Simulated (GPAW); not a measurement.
# Momentum dependence of losses in InP

InP (space group F4̄3m, No. 216), with a = 5.861 Å. GPAW computed the loss function with PBE in the random-phase approximation, with local fields, on 10 × 10 × 10 k-points and with Lorentzian lines of 0.30 eV full width. Each curve belongs to one momentum that the fast electron hands over, and is widened by a Gaussian of 0.8 eV, much as a spectrometer would do.

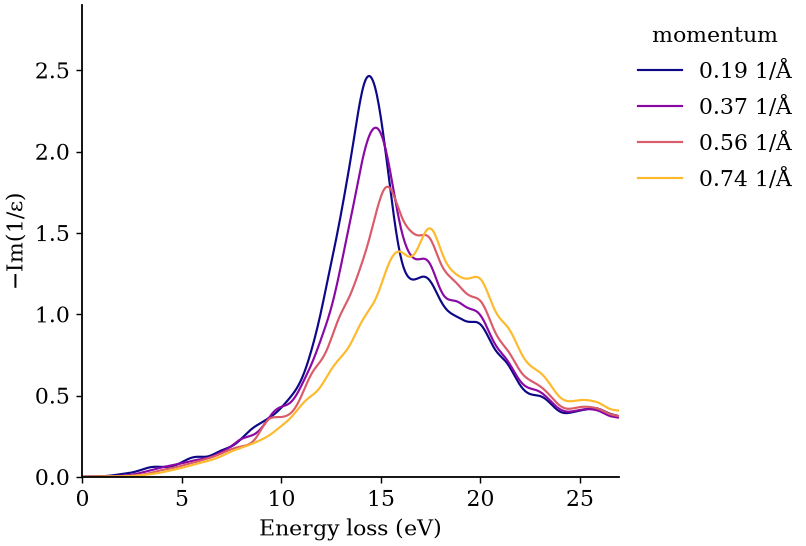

| momentum (1/Å) | highest point (eV) | its height |
| --- | --- | --- |
| 0.19 | 14.4 | 2.46 |
| 0.37 | 14.8 | 2.15 |
| 0.56 | 15.4 | 1.78 |
| 0.74 | 17.4 | 1.53 |

The highest point moves up with momentum, from 14.4 to 17.4 eV. Such a step can come from weight that passes from one maximum to another, rather than from one excitation that shifts. The momentum points along a body diagonal of the cube.

Small ripples in the curves can come from the mesh.

Measured cost of this study's runs, whether or not they are used above (GPAW, PBE, InP, 2 atoms, cutoff 500 eV), all on 1 thread of Arm Neoverse V2, shared host:

| run | k-mesh | local-field cutoff | wall time |
| --- | --- | --- | --- |
| SCF | 7×7×7 | – | 6.4 s |
| states at fixed density | 10×10×10 | – | 61 s |
| loss spectrum | 10×10×10 | 50 eV | 46 s |

Each time is that of one step. Some steps read the files of earlier runs, which need not all be listed here.
